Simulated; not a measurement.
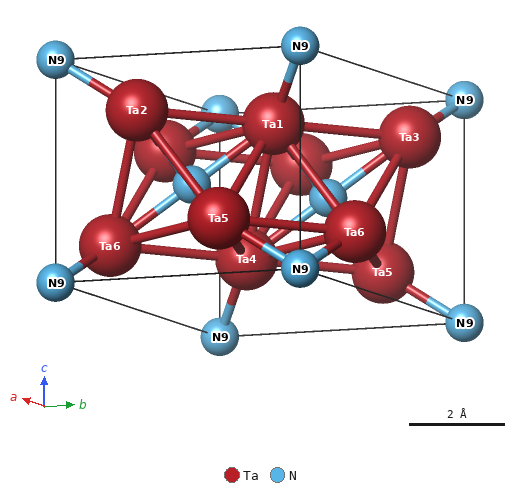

*The input geometry (ball-and-stick view of the cell of the calculation, seen at an oblique angle; atoms are numbered from 1 in the order of the input). An atom can appear more than once, as a periodic image.*

Geometry relaxation, with input and output: Ta$_{2}$N (part 1 of 2)

The run: geometry relaxation of Ta$_{2}$N (9 atoms in the cell). Method and program: DFT PBEsol, scalar-relativistic, plane waves, PAW, no spin polarisation.

The structure derives from a Materials Project entry. It belongs to a series of runs on one base structure; here: relaxed at 2 GPa. Figures and captions count atoms from 1; the log counts them from 0 in places.

The program's output:
```
band count auto-derived: 58 (N_el = 93.0; filled up to band 47; 56 by the electrons, moments and atoms)
Engine: dft, x86_64-unknown-linux-gnu
Pseudopotentials: kind: paw
Pseudopotential: Ta, paw, valence charge 13, recommended cutoff 420 eV (normal), Ta.paw
Pseudopotential: N, paw, valence charge 5, recommended cutoff 420 eV (normal), N.paw
Functional definition: PBEsol
  exchange = pbesol_x
  correlation = pbesol_c
Crystal: 9 atoms, lattice volume = 117.943 Å³
Basis set: ecut = 420 eV, 2303 PW (Γ), exchange–correlation on 72×72×72 points (8 copies of the dense FFT grid, shifted against one another)
Bands: 58, of which v1, the nominal top of the filled ones, is band 47 counted from 1 (46 counted from 0)
Symmetry: 12 space group operations
Space group: P-31m (ITA 162), of the structure as read, at distance tolerance 4.9e-5 Å
k-points: 131 of 1152
Non-local potential: Ta, projectors of the file, l = 0: 3, l = 1: 2, l = 2: 2, l = 3: 1
Non-local potential: N, projectors of the file, l = 0: 2, l = 1: 2, l = 2: 1
PAW form: soft (Blöchl's): semilocal exchange-correlation on the pseudo side does not see the compensation charge
PAW frozen core: Ta, regenerated for the run's functional, and the local potential with it (the file was generated under x = pbe(κ = 0.804, μ = 0.2195149727645171), c = pbe(β = 0.06672455060314922))
PAW frozen core: N, regenerated for the run's functional, and the local potential with it (the file was generated under x = pbe(κ = 0.804, μ = 0.2195149727645171), c = pbe(β = 0.06672455060314922))
PAW one-centre angular grid: Ta, 590 points (default); XC on 64 Gauss nodes
PAW one-centre angular grid: N, 110 points (default); XC on 64 Gauss nodes
Initial density: superposition of atomic densities (neutral atoms: chi_scale 0, normalization atom), corrected by the library's trained network
Initial wavefunctions: pseudopotential atomic-orbital guess
Functional: x = pbesol(κ = 0.804, μ = 0.12345679012345678), c = pbesol(β = 0.046)
SCF iter   1: F=—  HF=-59984.069944 eV  |F-HF|=—  |Δ(HF+E_count)|=         —  Δρ=9.45e-3  dr2=9.14e-2  ethr=1.77e-3  ⟨swp⟩=5.2  Hψ=28629  notcnv=0
preconditioner: auto → Kerker (q_TF=auto, 2.622 Å⁻¹)  [metal: Δε(μ)=0.021 eV  Ē_g=8.307 eV  σ=0.150 eV  W_gap=0.04  n_scr=28 (ndim 8)  ℏωp=22.9 eV  f_vac=0.000  D(μ)=3.24/eV (n_scr^D=20)]
SCF iter   2: F=—  HF=-59984.052762 eV  |F-HF|=—  |Δ(HF+E_count)|=   1.72e-2  Δρ=3.87e-3  dr2=1.80e-2  ethr=9.83e-5  ⟨swp⟩=2.0  Hψ=10327  notcnv=0
SCF iter   3: F=—  HF=-59984.050465 eV  |F-HF|=—  |Δ(HF+E_count)|=   2.30e-3  Δρ=1.87e-3  dr2=5.33e-3  ethr=1.93e-5  ⟨swp⟩=1.0  Hψ=7602  notcnv=0
SCF iter   4: F=—  HF=-59984.049213 eV  |F-HF|=—  |Δ(HF+E_count)|=   1.25e-3  Δρ=2.74e-4  dr2=9.95e-5  ethr=5.74e-6  ⟨swp⟩=2.0  Hψ=9004  notcnv=0
SCF iter   5: F=—  HF=-59984.049219 eV  |F-HF|=—  |Δ(HF+E_count)|=   5.39e-6  Δρ=1.38e-4  dr2=1.99e-5  ethr=1.07e-7  ⟨swp⟩=2.0  Hψ=10760  notcnv=0
SCF iter   6: F=—  HF=-59984.049214 eV  |F-HF|=—  |Δ(HF+E_count)|=   4.30e-6  Δρ=2.57e-5  dr2=6.75e-7  ethr=2.13e-8  ⟨swp⟩=2.0  Hψ=10419  notcnv=0
SCF iter   7: F=-59984.049214 eV  HF=-59984.049214 eV  |F-HF|=1.82e-8  |Δ(HF+E_count)|=   1.20e-7  Δρ=5.36e-6  dr2=3.34e-8  ethr=1.08e-10  ⟨swp⟩=8.5  Hψ=29826  notcnv=0
SCF 1 converged in 7 iterations: F = -59984.049214 eV  dr2 = 3.34e-8
  greatest PAW one-centre occupation: 1.000 electrons in one spin orbital (limit 2), on the Ta atom at site 5 (counted from 0), in its partial waves of l = 0
relax step   1: F+E_penalty+E_count = -59984.04921420 eV  Δ(F+E_penalty+E_count) = +0.000e0 eV  max|allowed force component| = 6.033e-5 eV/Å  Δτ_max = 0.0000 Å  P = +0.001 GPa  Ω = 117.943 Å³  (7 SCF iters, dr2 threshold 1.00e-7 eV, accepted)
Crystal: 9 atoms, lattice volume = 116.398 Å³
Basis set: ecut = 420 eV, 2267 PW (Γ), exchange–correlation on 72×72×72 points (8 copies of the dense FFT grid, shifted against one another)
Initial density: handed on by an earlier stage of this run
Initial wavefunctions: those handed on with the density
iter 1 solved again at ethr=8.57e-6 eV; its pass at ethr=3.10e-3 eV (dr2=7.97e-3 eV) is discarded
SCF iter   1: F=—  HF=-59984.032350 eV  |F-HF|=—  |Δ(HF+E_count)|=         —  Δρ=1.73e-3  dr2=8.13e-3  ethr=8.57e-6  ⟨swp⟩=1.5  Hψ=34255  notcnv=0
preconditioner: auto → Kerker (q_TF=auto, 2.628 Å⁻¹)  [metal: Δε(μ)=0.017 eV  Ē_g=8.424 eV  σ=0.150 eV  W_gap=0.03  n_scr=28 (ndim 8)  ℏωp=23.1 eV  f_vac=0.000  D(μ)=3.17/eV (n_scr^D=20)]
SCF iter   2: F=—  HF=-59984.031157 eV  |F-HF|=—  |Δ(HF+E_count)|=   1.19e-3  Δρ=8.64e-4  dr2=2.99e-3  ethr=8.57e-6  ⟨swp⟩=2.0  Hψ=8301  notcnv=0
SCF iter   3: F=—  HF=-59984.030472 eV  |F-HF|=—  |Δ(HF+E_count)|=   6.85e-4  Δρ=3.93e-4  dr2=4.07e-4  ethr=3.22e-6  ⟨swp⟩=2.0  Hψ=9002  notcnv=0
SCF iter   4: F=—  HF=-59984.030378 eV  |F-HF|=—  |Δ(HF+E_count)|=   9.44e-5  Δρ=7.43e-5  dr2=8.25e-6  ethr=4.37e-7  ⟨swp⟩=2.0  Hψ=10508  notcnv=0
SCF iter   5: F=-59984.030376 eV  HF=-59984.030377 eV  |F-HF|=5.75e-7  |Δ(HF+E_count)|=   9.59e-7  Δρ=2.69e-5  dr2=8.32e-7  ethr=9.68e-10  ⟨swp⟩=8.3  Hψ=34756  notcnv=0
SCF 2 converged in 5 iterations: F = -59984.030376 eV  dr2 = 8.32e-7
relax step   2: F+E_penalty+E_count = -59984.03037597 eV  Δ(F+E_penalty+E_count) = +1.884e-2 eV  max|allowed force component| = 1.217e-1 eV/Å  Δτ_max = 0.0066 Å  P = +4.071 GPa  Ω = 116.398 Å³  energy of the carried Pulay correction = +2.890e-3 eV  (5 SCF iters, dr2 threshold 9.00e-7 eV, rejected (line search))
Crystal: 9 atoms, lattice volume = 117.193 Å³
iter 1 solved again at ethr=6.30e-6 eV; its pass at ethr=3.10e-3 eV (dr2=5.86e-3 eV) is discarded
SCF iter   1: F=—  HF=-59984.047362 eV  |F-HF|=—  |Δ(HF+E_count)|=         —  Δρ=1.23e-3  dr2=5.57e-3  ethr=6.30e-6  ⟨swp⟩=3.0  Hψ=32205  notcnv=0
preconditioner: auto → Kerker (q_TF=auto, 2.625 Å⁻¹)  [metal: Δε(μ)=0.011 eV  Ē_g=8.384 eV  σ=0.150 eV  W_gap=0.02  n_scr=28 (ndim 8)  ℏωp=23.0 eV  f_vac=0.000  D(μ)=3.23/eV (n_scr^D=20)]
SCF iter   2: F=—  HF=-59984.046587 eV  |F-HF|=—  |Δ(HF+E_count)|=   7.74e-4  Δρ=6.94e-4  dr2=2.10e-3  ethr=5.99e-6  ⟨swp⟩=1.1  Hψ=7606  notcnv=0
SCF iter   3: F=—  HF=-59984.046055 eV  |F-HF|=—  |Δ(HF+E_count)|=   5.32e-4  Δρ=3.70e-4  dr2=2.94e-4  ethr=2.26e-6  ⟨swp⟩=2.0  Hψ=10162  notcnv=0
SCF iter   4: F=—  HF=-59984.045985 eV  |F-HF|=—  |Δ(HF+E_count)|=   7.00e-5  Δρ=6.66e-5  dr2=8.49e-6  ethr=3.16e-7  ⟨swp⟩=2.0  Hψ=10550  notcnv=0
SCF iter   5: F=—  HF=-59984.046007 eV  |F-HF|=—  |Δ(HF+E_count)|=   2.15e-5  Δρ=2.51e-5  dr2=1.49e-6  ethr=9.13e-9  ⟨swp⟩=2.0  Hψ=10520  notcnv=0
SCF iter   6: F=—  HF=-59984.046005 eV  |F-HF|=—  |Δ(HF+E_count)|=   1.78e-6  Δρ=4.52e-6  dr2=2.52e-8  ethr=1.60e-9  ⟨swp⟩=2.0  Hψ=10449  notcnv=0
SCF iter   7: F=—  HF=-59984.046005 eV  |F-HF|=—  |Δ(HF+E_count)|=   7.89e-9  Δρ=2.18e-6  dr2=5.62e-9  ethr=2.71e-11  ⟨swp⟩=2.0  Hψ=10965  notcnv=0
SCF iter   8: F=—  HF=-59984.046005 eV  |F-HF|=—  |Δ(HF+E_count)|=   1.32e-9  Δρ=2.77e-7  dr2=1.11e-10  ethr=6.04e-12  ⟨swp⟩=2.0  Hψ=10481  notcnv=0
SCF iter   9: F=-59984.046005 eV  HF=-59984.046005 eV  |F-HF|=7.28e-12  |Δ(HF+E_count)|=  7.28e-12  Δρ=5.61e-8  dr2=8.16e-12  ethr=1.00e-12  ⟨swp⟩=6.6  Hψ=33059  notcnv=0
SCF 3 converged in 9 iterations: F = -59984.046005 eV  dr2 = 8.16e-12
  greatest PAW one-centre occupation: 1.000 electrons in one spin orbital (limit 2), on the Ta atom at site 4 (counted from 0), in its partial waves of l = 0
relax step   3: F+E_penalty+E_count = -59984.04600507 eV  Δ(F+E_penalty+E_count) = +3.209e-3 eV  max|allowed force component| = 2.812e-3 eV/Å  Δτ_max = 0.0006 Å  P = +1.972 GPa  Ω = 117.193 Å³  energy of the carried Pulay correction = +1.396e-3 eV  (9 SCF iters, accepted)
Crystal: 9 atoms, lattice volume = 117.183 Å³
iter 1 solved again at ethr=2.51e-9 eV; its pass at ethr=3.10e-3 eV (dr2=2.34e-6 eV) is discarded
SCF iter   1: F=—  HF=-59984.045895 eV  |F-HF|=—  |Δ(HF+E_count)|=         —  Δρ=5.33e-5  dr2=3.52e-6  ethr=2.51e-9  ⟨swp⟩=3.0  Hψ=37460  notcnv=0
preconditioner: auto → Kerker (q_TF=auto, 2.625 Å⁻¹)  [metal: Δε(μ)=0.007 eV  Ē_g=8.384 eV  σ=0.150 eV  W_gap=0.01  n_scr=28 (ndim 8)  ℏωp=23.0 eV  f_vac=0.000  D(μ)=3.22/eV (n_scr^D=20)]
SCF iter   2: F=—  HF=-59984.045911 eV  |F-HF|=—  |Δ(HF+E_count)|=   1.65e-5  Δρ=3.13e-5  dr2=1.27e-6  ethr=2.51e-9  ⟨swp⟩=1.5  Hψ=8756  notcnv=0
SCF iter   3: F=—  HF=-59984.045911 eV  |F-HF|=—  |Δ(HF+E_count)|=   4.73e-7  Δρ=6.60e-6  dr2=6.36e-8  ethr=1.37e-9  ⟨swp⟩=2.4  Hψ=11100  notcnv=0
SCF iter   4: F=-59984.045911 eV  HF=-59984.045911 eV  |F-HF|=1.19e-9  |Δ(HF+E_count)|=   1.43e-8  Δρ=2.29e-6  dr2=3.73e-9  ethr=2.54e-11  ⟨swp⟩=5.0  Hψ=24411  notcnv=0
SCF 4 converged in 4 iterations: F = -59984.045911 eV  dr2 = 3.73e-9
  greatest PAW one-centre occupation: 1.000 electrons in one spin orbital (limit 2), on the Ta atom at site 3 (counted from 0), in its partial waves of l = 0
relax step   4: F+E_penalty+E_count = -59984.04591053 eV  Δ(F+E_penalty+E_count) = +9.454e-5 eV  max|allowed force component| = 1.474e-3 eV/Å  Δτ_max = 0.0001 Å  P = +2.001 GPa  Ω = 117.183 Å³  energy of the carried Pulay correction = +1.415e-3 eV  (4 SCF iters, dr2 threshold 2.36e-8 eV, accepted)
iter 1 solved again at ethr=1.46e-9 eV; its pass at ethr=3.10e-3 eV (dr2=1.36e-6 eV) is discarded
SCF iter   1: F=—  HF=-59984.045893 eV  |F-HF|=—  |Δ(HF+E_count)|=         —  Δρ=2.54e-5  dr2=1.70e-6  ethr=1.46e-9  ⟨swp⟩=2.4  Hψ=33531  notcnv=0
SCF iter   2: F=—  HF=-59984.045910 eV  |F-HF|=—  |Δ(HF+E_count)|=   1.71e-5  Δρ=1.11e-5  dr2=4.11e-7  ethr=1.46e-9  ⟨swp⟩=2.0  Hψ=9812  notcnv=0
SCF iter   3: F=—  HF=-59984.045910 eV  |F-HF|=—  |Δ(HF+E_count)|=   9.32e-8  Δρ=4.37e-6  dr2=8.50e-8  ethr=4.42e-10  ⟨swp⟩=2.1  Hψ=9082  notcnv=0
SCF iter   4: F=—  HF=-59984.045910 eV  |F-HF|=—  |Δ(HF+E_count)|=   2.28e-8  Δρ=1.21e-6  dr2=1.56e-9  ethr=9.14e-11  ⟨swp⟩=2.0  Hψ=10273  notcnv=0
SCF iter   5: F=—  HF=-59984.045910 eV  |F-HF|=—  |Δ(HF+E_count)|=  4.66e-10  Δρ=3.63e-7  dr2=1.61e-10  ethr=1.68e-12  ⟨swp⟩=2.0  Hψ=10763  notcnv=0
SCF iter   6: F=-59984.045910 eV  HF=-59984.045910 eV  |F-HF|=2.91e-11  |Δ(HF+E_count)|=  6.55e-11  Δρ=8.52e-8  dr2=9.71e-12  ethr=1.00e-12  ⟨swp⟩=4.0  Hψ=22891  notcnv=0
SCF 5 converged in 6 iterations: F = -59984.045910 eV  dr2 = 9.71e-12
relax step   5: F+E_penalty+E_count = -59984.04590957 eV  Δ(F+E_penalty+E_count) = +9.646e-7 eV  max|allowed force component| = 1.738e-3 eV/Å  Δτ_max = 0.0001 Å  P = +2.002 GPa  Ω = 117.183 Å³  energy of the carried Pulay correction = +1.416e-3 eV  (6 SCF iters, dr2 threshold 1.36e-10 eV, accepted)
Crystal: 9 atoms, lattice volume = 117.184 Å³
iter 1 solved again at ethr=3.93e-10 eV; its pass at ethr=3.10e-3 eV (dr2=3.65e-7 eV) is discarded
SCF iter   1: F=—  HF=-59984.045898 eV  |F-HF|=—  |Δ(HF+E_count)|=         —  Δρ=1.26e-5  dr2=4.52e-7  ethr=3.93e-10  ⟨swp⟩=2.1  Hψ=33430  notcnv=0
SCF iter   2: F=—  HF=-59984.045915 eV  |F-HF|=—  |Δ(HF+E_count)|=   1.73e-5  Δρ=4.85e-6  dr2=1.02e-7  ethr=3.93e-10  ⟨swp⟩=2.0  Hψ=10107  notcnv=0
SCF iter   3: F=—  HF=-59984.045915 eV  |F-HF|=—  |Δ(HF+E_count)|=   2.07e-8  Δρ=2.11e-6  dr2=2.29e-8  ethr=1.09e-10  ⟨swp⟩=2.0  Hψ=8693  notcnv=0
SCF iter   4: F=—  HF=-59984.045915 eV  |F-HF|=—  |Δ(HF+E_count)|=   6.40e-9  Δρ=6.48e-7  dr2=4.88e-10  ethr=2.46e-11  ⟨swp⟩=2.0  Hψ=9711  notcnv=0
SCF iter   5: F=-59984.045915 eV  HF=-59984.045915 eV  |F-HF|=9.46e-11  |Δ(HF+E_count)|=  5.09e-11  Δρ=2.75e-7  dr2=7.25e-11  ethr=1.00e-12  ⟨swp⟩=4.6  Hψ=23937  notcnv=0
SCF 6 converged in 5 iterations: F = -59984.045915 eV  dr2 = 7.25e-11
relax step   6: F+E_penalty+E_count = -59984.04591486 eV  Δ(F+E_penalty+E_count) = -5.292e-6 eV  max|allowed force component| = 3.900e-5 eV/Å  Δτ_max = 0.0000 Å  P = +2.000 GPa  Ω = 117.184 Å³  energy of the carried Pulay correction = +1.415e-3 eV  (5 SCF iters, dr2 threshold 1.89e-10 eV, accepted)
Initial wavefunctions: pseudopotential atomic-orbital guess (no wavefunctions were taken with the density)
iter 1 solved again at ethr=3.64e-8 eV; its pass at ethr=3.10e-3 eV (dr2=3.39e-5 eV) is discarded
SCF iter   1: F=—  HF=-59984.044487 eV  |F-HF|=—  |Δ(HF+E_count)|=         —  Δρ=2.91e-5  dr2=1.56e-7  ethr=3.64e-8  ⟨swp⟩=4.0  Hψ=51032  notcnv=0
SCF iter   2: F=—  HF=-59984.044505 eV  |F-HF|=—  |Δ(HF+E_count)|=   1.81e-5  Δρ=1.47e-5  dr2=3.27e-8  ethr=1.67e-10  ⟨swp⟩=2.0  Hψ=13631  notcnv=0
SCF iter   3: F=—  HF=-59984.044505 eV  |F-HF|=—  |Δ(HF+E_count)|=   3.37e-8  Δρ=3.91e-6  dr2=2.23e-9  ethr=3.52e-11  ⟨swp⟩=2.3  Hψ=9020  notcnv=0
SCF iter   4: F=—  HF=-59984.044505 eV  |F-HF|=—  |Δ(HF+E_count)|=   2.42e-9  Δρ=1.84e-7  dr2=2.24e-11  ethr=2.40e-12  ⟨swp⟩=2.0  Hψ=9212  notcnv=0
SCF iter   5: F=-59984.044505 eV  HF=-59984.044505 eV  |F-HF|=2.18e-11  |Δ(HF+E_count)|=  2.18e-11  Δρ=3.38e-8  dr2=1.38e-12  ethr=1.00e-12  ⟨swp⟩=9.3  Hψ=34355  notcnv=0
SCF 7 converged in 5 iterations: F = -59984.044505 eV  dr2 = 1.38e-12
relax step   7: F+E_penalty+E_count = -59984.04450518 eV  Δ(F+E_penalty+E_count) = +1.410e-3 eV  max|allowed force component| = 4.134e-5 eV/Å  Δτ_max = 0.0000 Å  P = +1.981 GPa  Ω = 117.184 Å³  stress off target by 1.93e-2 GPa  SCF on the basis re-selected at this cell (its energy is not comparable with the rows above)  (5 SCF iters)
```

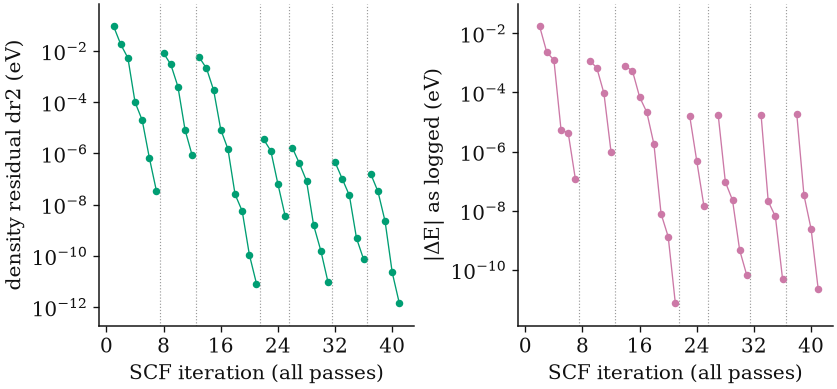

*Convergence of the self-consistent field: density residual dr2 and size of the energy change against the SCF iteration. The dotted lines part the SCF passes of the relaxation: geometry steps, rejected trials and re-solves on a re-selected basis.*

The 7 passes take 4 to 9 iterations each, 41 in all.

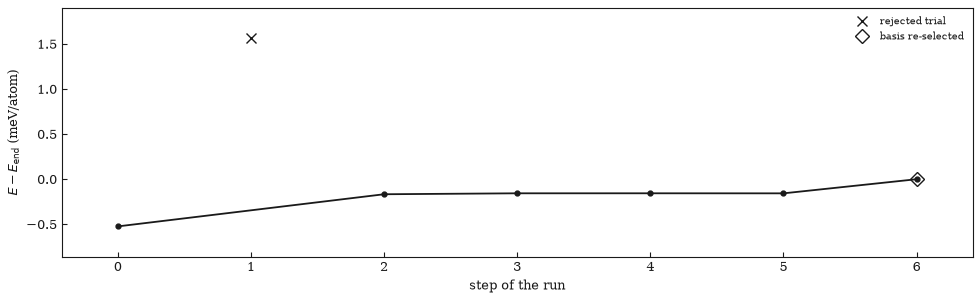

*Progress of the relaxation, step by step (the first geometry is step 0 here and step 1 in the log).*

The atoms keep their places relative to the cell (all moves are under 0.005 Å). Cell: a = b 5.264 → 5.252 Å (−0.2 %), c 4.915 → 4.905 Å (−0.2 %). Volume −0.6 %. Distances before and after: Ta1–Ta4 3.001 → 2.993 Å, Ta1–Ta2 3.041 → 3.034 Å, Ta1–N9 2.133 → 2.129 Å, Ta1–N7 2.150 → 2.146 Å. The space group stays P-31m (No. 162). The energy rises by 0.4 meV per atom in 5 geometry steps. With the target pressure of 2 GPa, the enthalpy E + pV changes by −0.7 meV per atom. Pressure: 0.00 GPa at the start and 1.98 GPa at the end. The line search rejected the trial step at point 1 (counted from 0) and went back. A last SCF at the same geometry on a re-selected plane-wave basis shifts the energy by +0.2 meV per atom. (Atoms are counted from 1 in the order of the input.)

Time and hardware: the PBEsol cell relaxation behind this (9 atoms in its input) took 96 s (wall time) on 2 threads of Intel Xeon 6975P-C (Granite Rapids), with a peak memory of 0.95 GiB. The command was `dft run input.yaml --threads 2 --pin off --max-ram 6144MiB --backend cpu --events-out ev --progress --plain --runs-dir out`. The host was shared, and the program was a development build.
